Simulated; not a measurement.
## Run report: C$_{2}$H$_{3}$Si (charge +1), single-point calculation

The run: single-point calculation of C$_{2}$H$_{3}$Si, charge +1, SMILES c1[cH+][siH]1. Method and program: RKS PBE-D4/def2-TZVPP.

The geometry is a minimum found at another level. The geometry comes from this level: PBE0-D4/def2-TZVP.

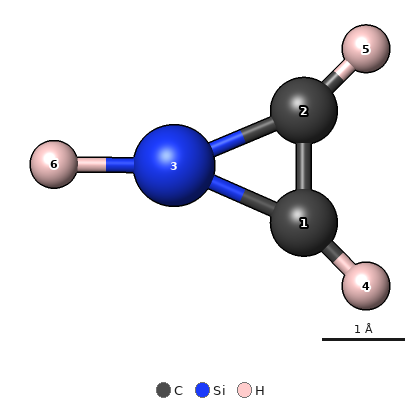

Fig. 1: The structure (ball-and-stick view, seen on its broad side; atoms are numbered from 1 in the order of the input). Bond lengths as drawn: C–C 1.38 Å, C–H 1.08 Å, C–Si 1.74 Å and H–Si 1.47 Å.

**Input**
```yaml
crystal:
  periodic: [false, false, false]
  atoms:
    - {symbol: C, position_ang: [-0.642284, -0.516241, -0.259769]}
    - {symbol: C, position_ang: [0.386670, 0.271272, -0.723490]}
    - {symbol: Si, position_ang: [0.261858, 0.250907, 1.007115]}
    - {symbol: H, position_ang: [-1.405116, -1.135990, -0.716483]}
    - {symbol: H, position_ang: [0.776954, 0.534053, -1.699818]}
    - {symbol: H, position_ang: [0.621918, 0.595999, 2.392445]}
basis:
  gaussian: {orbitals: def2-TZVPP}
total_charge: 1
hamiltonian: {xc: pbe, dispersion: d4}
```

Launched with:
```bash
dft run in.yaml --threads 2 --pin off --events-out ev --progress --plain --max-ram 4352MiB
```

**Output**
```
Functional definition: PBE
  name "PBE"
  cite "Perdew, Burke & Ernzerhof, Phys. Rev. Lett. 77, 3865 (1996) doi:10.1103/PhysRevLett.77.3865"
  parent pbe
  parameter kappa = 0.804
  parameter beta = 0.06672455060314922
  exchange = pbe_x(kappa = kappa, mu = beta*pi^2/3)
  correlation = pbe_c(beta = beta)
825 factors; their error is unknown
mean field evaluation 1: about -9964.3903 eV, gradient 8.7e1 eV
mean field evaluation 2: about -9847.8393 eV, gradient 1.8e2 eV
mean field evaluation 4: about -9982.9790 eV, gradient 1.6e1 eV
mean field evaluation 8: about -9983.8560 eV, gradient 2.6e-2 eV
mean field evaluation 16: about -9983.8317 eV, gradient 1.8e-5 eV
mean field -9983.83167254 eV, -366.8990466819 hartree, gradient 1.8e-5 eV, S^2 0.000000; 0 other end points of the search recorded, 0 dependent functions left out
reference -9983.83170808 eV, -366.8990479879 hartree; 14, 14 occupied and 132, 132 virtual orbitals, 825 factors
Total energy: -9983.91862417 eV, -366.9022420950 hartree
```

**Results in brief**

- outcome: converged
- total energy: −9983.9186 eV
- mean-field energy: −9983.8317 eV
- dispersion energy: −0.0869 eV
- SCF solution under orbital rotations: stable
- hardware: 2 threads of Arm Neoverse N1, 23 GiB of memory available, shared host
- wall time: 1.8 s (CPU time 3.3 s)
- peak memory: 0.14 GiB
